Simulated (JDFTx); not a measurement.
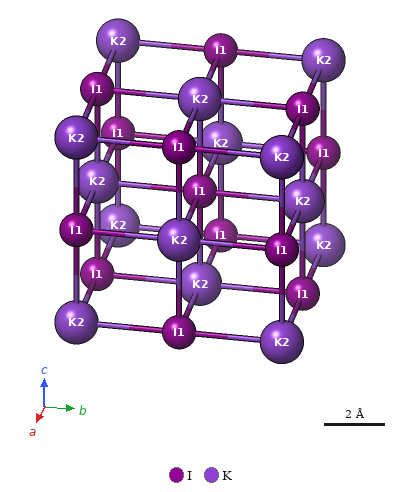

The input geometry (ball-and-stick view of the cell 4 times as large as that of the calculation, set on its symmetry axes, seen at an oblique angle; atoms are numbered from 1 in the order of the input). An atom can appear more than once, as a periodic image.

## Band-structure run of KI

System: KI (2 atoms in the cell).
Method: Kohn-Sham DFT of a periodic cell, r2SCAN, SG15-PBE-1.2, no spin polarisation (JDFTx 1.7.0 (patched build)).

The structure derives from an entry of the Crystallography Open Database.

The input
```
include KI.lattice
coords-type Lattice
include KI.ionpos

ion-species pseudo/I.upf
ion-species pseudo/K.upf
elec-cutoff 40 320
elec-ex-corr mgga-x-r2scan mgga-c-r2scan
elec-smearing Fermi 0.0018374661
elec-n-bands 19
electronic-minimize nIterations 30 energyDiffThreshold 1e-06
davidson-band-ratio 1.3
forces-output-coords Cartesian
include path.kpoints
symmetries none
fix-electron-density run.$VAR

dump-name bands.$VAR
dump End Ecomponents EigStats BandEigs Kpoints Forces
```

File KI.lattice
```
lattice \
    0.0000000000     6.6759772099     6.6759772099 \
    6.6759772099     0.0000000000     6.6759772099 \
    6.6759772099     6.6759772099     0.0000000000
```

File KI.ionpos
```
ion I      0.5000000000     0.5000000000     0.5000000000 1
ion K      0.0000000000     0.0000000000     0.0000000000 1
```

File path.kpoints
```
kpoint +0.0000000000 +0.0000000000 +0.0000000000 0.020000000000
kpoint +0.0714285714 +0.0000000000 +0.0714285714 0.020000000000
kpoint +0.1428571429 +0.0000000000 +0.1428571429 0.020000000000
kpoint +0.2142857143 +0.0000000000 +0.2142857143 0.020000000000
kpoint +0.2857142857 +0.0000000000 +0.2857142857 0.020000000000
kpoint +0.3571428571 +0.0000000000 +0.3571428571 0.020000000000
kpoint +0.4285714286 +0.0000000000 +0.4285714286 0.020000000000
kpoint +0.5000000000 +0.0000000000 +0.5000000000 0.020000000000
kpoint +0.5000000000 +0.0833333333 +0.5833333333 0.020000000000
kpoint +0.5000000000 +0.1666666667 +0.6666666667 0.020000000000
kpoint +0.5000000000 +0.2500000000 +0.7500000000 0.020000000000
kpoint +0.4375000000 +0.3125000000 +0.7500000000 0.020000000000
kpoint +0.3750000000 +0.3750000000 +0.7500000000 0.020000000000
kpoint +0.3281250000 +0.3281250000 +0.6562500000 0.020000000000
kpoint +0.2812500000 +0.2812500000 +0.5625000000 0.020000000000
kpoint +0.2343750000 +0.2343750000 +0.4687500000 0.020000000000
kpoint +0.1875000000 +0.1875000000 +0.3750000000 0.020000000000
kpoint +0.1406250000 +0.1406250000 +0.2812500000 0.020000000000
kpoint +0.0937500000 +0.0937500000 +0.1875000000 0.020000000000
kpoint +0.0468750000 +0.0468750000 +0.0937500000 0.020000000000
kpoint +0.0000000000 +0.0000000000 +0.0000000000 0.020000000000
kpoint +0.0833333333 +0.0833333333 +0.0833333333 0.020000000000
kpoint +0.1666666667 +0.1666666667 +0.1666666667 0.020000000000
kpoint +0.2500000000 +0.2500000000 +0.2500000000 0.020000000000
kpoint +0.3333333333 +0.3333333333 +0.3333333333 0.020000000000
kpoint +0.4166666667 +0.4166666667 +0.4166666667 0.020000000000
kpoint +0.5000000000 +0.5000000000 +0.5000000000 0.020000000000
kpoint +0.5250000000 +0.4500000000 +0.5250000000 0.020000000000
kpoint +0.5500000000 +0.4000000000 +0.5500000000 0.020000000000
kpoint +0.5750000000 +0.3500000000 +0.5750000000 0.020000000000
kpoint +0.6000000000 +0.3000000000 +0.6000000000 0.020000000000
kpoint +0.6250000000 +0.2500000000 +0.6250000000 0.020000000000
kpoint +0.5625000000 +0.2500000000 +0.6875000000 0.020000000000
kpoint +0.5000000000 +0.2500000000 +0.7500000000 0.020000000000
kpoint +0.5000000000 +0.2916666667 +0.7083333333 0.020000000000
kpoint +0.5000000000 +0.3333333333 +0.6666666667 0.020000000000
kpoint +0.5000000000 +0.3750000000 +0.6250000000 0.020000000000
kpoint +0.5000000000 +0.4166666667 +0.5833333333 0.020000000000
kpoint +0.5000000000 +0.4583333333 +0.5416666667 0.020000000000
kpoint +0.5000000000 +0.5000000000 +0.5000000000 0.020000000000
kpoint +0.4791666667 +0.4791666667 +0.5416666667 0.020000000000
kpoint +0.4583333333 +0.4583333333 +0.5833333333 0.020000000000
kpoint +0.4375000000 +0.4375000000 +0.6250000000 0.020000000000
kpoint +0.4166666667 +0.4166666667 +0.6666666667 0.020000000000
kpoint +0.3958333333 +0.3958333333 +0.7083333333 0.020000000000
kpoint +0.3750000000 +0.3750000000 +0.7500000000 0.020000000000
kpoint +0.6250000000 +0.2500000000 +0.6250000000 0.020000000000
kpoint +0.5833333333 +0.1666666667 +0.5833333333 0.020000000000
kpoint +0.5416666667 +0.0833333333 +0.5416666667 0.020000000000
kpoint +0.5000000000 +0.0000000000 +0.5000000000 0.020000000000
```

Command:
```bash
jdftx -c 2 -i bands.in -o bands.out
```

The program's output
```
*************** JDFTx 1.7.0 (patched build) ***************

Input parsed successfully to the following command list (including defaults):
[... the input with its defaults ...]

---------- Initializing the Grid ----------
R =
[            0      6.67598      6.67598  ]
[      6.67598            0      6.67598  ]
[      6.67598      6.67598            0  ]
unit cell volume = 595.079
G =
[  -0.470582   0.470582   0.470582  ]
[   0.470582  -0.470582   0.470582  ]
[   0.470582   0.470582  -0.470582  ]
Minimum fftbox size, Smin = [  80  80  80  ]
Chosen fftbox size, S = [  80  80  80  ]

---------- Initializing tighter grid for wavefunction operations ----------
R =
[            0      6.67598      6.67598  ]
[      6.67598            0      6.67598  ]
[      6.67598      6.67598            0  ]
unit cell volume = 595.079
G =
[  -0.470582   0.470582   0.470582  ]
[   0.470582  -0.470582   0.470582  ]
[   0.470582   0.470582  -0.470582  ]
Minimum fftbox size, Smin = [  56  56  56  ]
Chosen fftbox size, S = [  56  56  56  ]

---------- Exchange Correlation functional ----------
Initialized LibXC exchange functional 'Re-regularized SCAN exchange by Furness et al'
Initialized LibXC correlation functional 'Re-regularized SCAN correlation by Furness et al'

---------- Setting up pseudopotentials ----------
Width of ionic core gaussian charges (only for fluid interactions / plotting) set to 0

Reading pseudopotential file 'pseudo/I.upf':
  'I' pseudopotential, 'PBE' functional
  Generated using ONCVPSP code by D. R. Hamann
  17 valence electrons, 0 orbitals, 6 projectors, 602 radial grid points, with lMax = 2
  Core radius for overlap checks: 2.82 bohrs.

Reading pseudopotential file 'pseudo/K.upf':
  'K' pseudopotential, 'PBE' functional
  Generated using ONCVPSP code by D. R. Hamann
  9 valence electrons, 0 orbitals, 6 projectors, 602 radial grid points, with lMax = 2
  Core radius for overlap checks: 2.06 bohrs.

Initialized 2 species with 2 total atoms.

Folded 50 k-points by 1x1x1 to 50 k-points.

---------- Setting up k-points, bands, fillings ----------
No reducable k-points.
Computing the number of bands and number of electrons
Calculating initial fillings.
nElectrons:  26.000000   nBands: 19   nStates: 50

----- Setting up reduced wavefunction bases (one per k-point) -----
average nbasis = 7192.740 , ideal nbasis = 7190.490

---------- Setting up ewald sum ----------
Optimum gaussian width for ewald sums = 3.032113 bohr.
Real space sum over 1331 unit cells with max indices [  5  5  5  ]
Reciprocal space sum over 2197 terms with max indices [  6  6  6  ]

---------- Allocating electronic variables ----------
Reading n from file 'run.n' ... done
Reading tau from file 'run.tau' ... done
Initializing wave functions:  (No orbitals for LCAO)  bandwidth-limited random numbers

----------- Band structure minimization -------------
Minimization will be done independently for each quantum number.

---- Minimization of quantum number:     0  [ +0.0000000 +0.0000000 +0.0000000 ]  0.040000000 ----
BandDavidson: Iter:   0  Eband: +0.319954932435173
BandDavidson: Iter:   1  Eband: +0.090975826799442  dEband: -2.289791e-01
BandDavidson: Iter:   2  Eband: -0.132635165915922  dEband: -2.236110e-01
BandDavidson: Iter:   3  Eband: -0.248230558744064  dEband: -1.155954e-01
[... 898 lines of inner loops ...]
BandDavidson: Iter:  14  Eband: -0.284270039688886  dEband: -2.038578e-06
BandDavidson: Iter:  15  Eband: -0.284270972931031  dEband: -9.332421e-07
BandDavidson: Converged (dEband<1.000000e-06)
	FillingsUpdate:  mu: +0.205760415  nElectrons: 26.000000

Dumping 'bands.eigStats' ...
	eMin: -1.454045 at state 49 ( [ +0.500000 +0.000000 +0.500000 ] spin 0 )
	HOMO: +0.085841 at state 20 ( [ +0.000000 +0.000000 +0.000000 ] spin 0 )
	mu  : +0.205760
	LUMO: +0.253773 at state 20 ( [ +0.000000 +0.000000 +0.000000 ] spin 0 )
	eMax: +0.473885 at state 33 ( [ +0.500000 +0.250000 -0.250000 ] spin 0 )
	HOMO-LUMO gap: +0.167932
	Optical gap  : +0.167932 at state 20 ( [ +0.000000 +0.000000 +0.000000 ] spin 0 )
Done!
```

Results in brief

| quantity | value |
| --- | --- |
| outcome | converged |
| space group (tolerance 0.01 Å) | Fm-3m (225) |
| electrons treated | 26 |
| gap on the band path | 4.57 eV |
| hardware | 2 threads of AMD EPYC (Zen 5), 32 GiB of memory available, shared host |
| wall time | 80 s (CPU time 2.4 min) |
| peak memory | 0.23 GiB |

Notes

Points of doubt noted for this run: coarse mesh; metagga forces on grid. The k-point mesh is coarse for a cell of this size, so the results may not be converged.
